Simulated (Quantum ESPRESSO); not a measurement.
# Infrared lines of GaN

GaN (space group F4̄3m, No. 216); a = 4.455 Å. The modes were computed with LDA in Quantum ESPRESSO, at the computed lattice constants. Each line is drawn with a width of 12 cm⁻¹, chosen for the plot; the lines are those of transverse modes, and the longitudinal ones of polar modes lie higher.

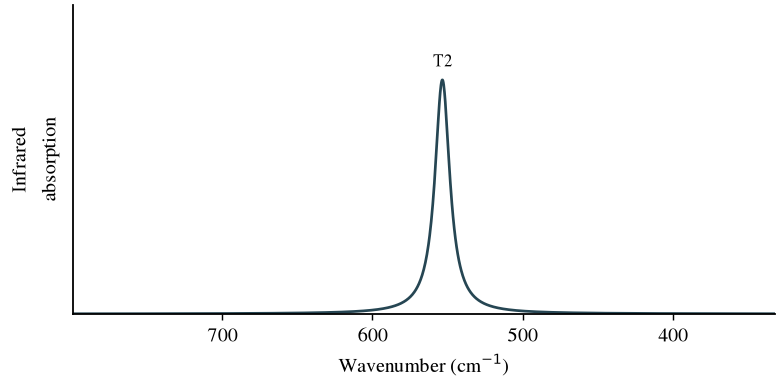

With two atoms in the primitive cell there are 3 optical modes. The two transverse ones lie at 553.4 cm⁻¹; the longitudinal one is lifted by its electric field.

Wall times in the study that this comes from, which may hold more runs than are used here (LDA, GaN, 2 atoms, k-mesh 12×12×12, cutoff 60 Ry), on shared hosts:

| program | run | hardware | wall time |
| --- | --- | --- | --- |
| Quantum ESPRESSO's pw.x | SCF | 4 MPI ranks of AMD EPYC 9R14 (Zen 4) | 4.8 s |
| Quantum ESPRESSO's ph.x | phonons by linear response | 4 MPI ranks of AMD EPYC 9R14 (Zen 4) | 56 s |
| Quantum ESPRESSO's dynmat.x | zone-centre modes, IR and Raman | 1 thread of AMD EPYC 9R14 (Zen 4) | 0.62 s |

Each time is that of one step. Some steps read the files of earlier runs, which need not all be listed here.

[This study's Quantum ESPRESSO runs used version 7.5.]
